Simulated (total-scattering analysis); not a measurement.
# From S(Q) to G(r): range and window, shown on liquid K(I₀.₆₄,Br₀.₃₆)

600 atoms of liquid K(I₀.₆₄,Br₀.₃₆) at 1200 K were simulated by classical molecular dynamics, Lennard-Jones and Coulomb ion parameters for SPC/E (Joung and Cheatham, J. Phys. Chem. B 112, 9020 (2008)), full charges. The density is 1.94 g/cm³. All curves are averages over 8.4 ps. How it was made: 600 atoms placed at random at 2.49 g/cm³, melted at 1800 K for 8 ps, cooled at 100 K/ps. Whether it lies above its melting point isn't tested.

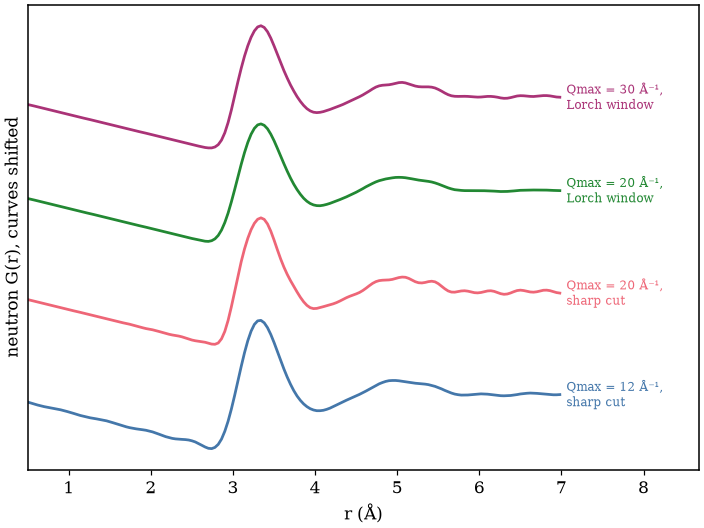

G(r) is the sine transform of Q(S(Q) − 1), and S(Q) is only known up to some Qmax. A sharp cut leaves ripples where there are no pairs, well below the first peak at 3.34 Å. A Lorch window, which fades S(Q) − 1 out towards Qmax, takes most of them away and widens the peaks in return.

Measured cost: 21 s on 1 thread of Arm Neoverse V2, shared host (LAMMPS, dynamics of 15146 steps in all, K25I16Br9, 600 atoms).
